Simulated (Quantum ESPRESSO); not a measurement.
# Infrared lines of BaF₂

Frankdicksonite (BaF₂, space group Fm3̄m, No. 225), a = 6.060 Å. The modes were computed with LDA in Quantum ESPRESSO (a plane-wave cutoff of 1143 eV and 8 × 8 × 8 k-points), at the computed lattice constants. Each line is drawn with a width of 6 cm⁻¹, chosen for the plot; the lines are those of transverse modes, and the longitudinal ones of polar modes lie higher.

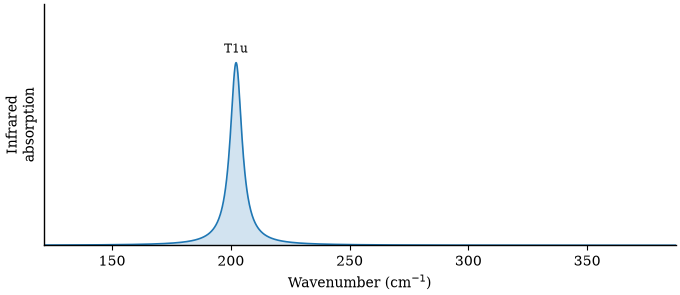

**At which wavenumber is the strongest infrared line?** 202.2 cm⁻¹.

**How many lines does the infrared spectrum show, counting those above 3 % of the strongest?** One, although there are 6 optical modes at the zone centre.

| frequency (cm⁻¹) | modes | symmetry | infrared (strongest = 100) |
| --- | --- | --- | --- |
| 202.2 | 3 | T1u | 100 |
| 258.8 | 3 | T2g | 0 |

Wall times in the study that this comes from, which may hold more runs than are used here (LDA, BaF2, 3 atoms, k-mesh 8×8×8, cutoff 84 Ry), on shared hosts:

| program | run | hardware | wall time |
| --- | --- | --- | --- |
| Quantum ESPRESSO's pw.x | SCF | 4 MPI ranks of Arm Neoverse V1 | 13 s |
| Quantum ESPRESSO's ph.x | phonons by linear response | 4 MPI ranks of Arm Neoverse V1 | 5 min |
| Quantum ESPRESSO's dynmat.x | zone-centre modes, IR and Raman | 1 thread of Arm Neoverse V1 | 0.47 s |

Each time is that of one step. Some steps read the files of earlier runs, which need not all be listed here.

[This study's Quantum ESPRESSO runs used version 7.5.]
